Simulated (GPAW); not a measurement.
The O K edge of atom 3 in KClO3 (R3m), with 1 Cl at 1.51 Å (terminal, site symmetry m), was computed in 2 ways: full core hole (charged cell) and no core hole. Program and functional: GPAW, LDA, Gaussian full width 0.9 eV up to 4 eV, rising linearly to 3.5 eV at 25 eV; cells of 5 and 20 atoms (the run without a hole in the smaller).

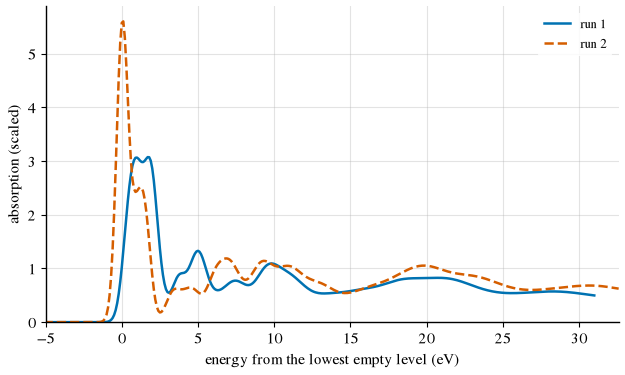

Each run is counted from its own lowest empty level or Fermi level and scaled to a mean of 1 over its first 20 eV.

Q: Which run is which?

Run 1: no core hole (area from −2 to 6 eV 10.0, main maxima 1.0 eV (3.07), 1.7 eV (3.07), 5.0 eV (1.33) and 9.8 eV (1.09)). Run 2: full core hole (charged cell) (area from −2 to 6 eV 10.5, main maxima 0.1 eV (5.60), 6.9 eV (1.19), 9.3 eV (1.14) and 19.8 eV (1.05)). With each curve scaled to its own mean, the area from −2 to 6 eV with the hole is 10.5 against 10.0, and the centre of weight from −1 to 20 eV moves by -0.3 eV (first and strongest maxima below 20 eV: 1.0 eV (3.07), 1.7 eV (3.07) and 5.0 eV (1.33) without the hole, 0.1 eV (5.60), 6.9 eV (1.19) and 9.3 eV (1.14) with it); the shape changes all the same, by 74 % r.m.s.

Wall times in the study that this comes from, which may hold more runs than are used here (GPAW, KClO3, cutoff 500 eV), all on 4 MPI ranks of Arm Neoverse V2, shared host:

| run | level | atoms | k-mesh | spectrum's k-mesh | empty bands | core hole | wall time |
| --- | --- | --- | --- | --- | --- | --- | --- |
| SCF | LDA | 5 | 6×6×6 | – | – | – | 13 s |
| core-level spectrum | LDA | 5 | 6×6×6 | 4×4×4 | 56 | – | 25 s |
| SCF | LDA | 20 | 2×2×2 | – | – | – | 30 s |
| core-level spectrum | LDA | 20 | 2×2×2 | 2×2×2 | 214 | FCH | 3.2 min |
| SCF | LDA, spin-polarised | 20 | 2×2×2 | – | – | XCH | 68 s |
| core-level spectrum (altered settings) | LDA | 20 | 2×2×2 | 2×2×2 | 214 | FCH | 3.2 min |

[Hosts, paths, dates, database ids (printed as entryN), source tags and the programs' standing remarks are cut or masked in the printed files.]

[Lists of maxima count a maximum above −3 eV only where it reaches 4 % of the highest in the window and stands out from its surroundings by 2 % of it (1.5 % where it reaches 55 %); shoulders and weaker maxima are passed over, and of the rest the first, up to two pre-edge ones and the few strongest are named.]
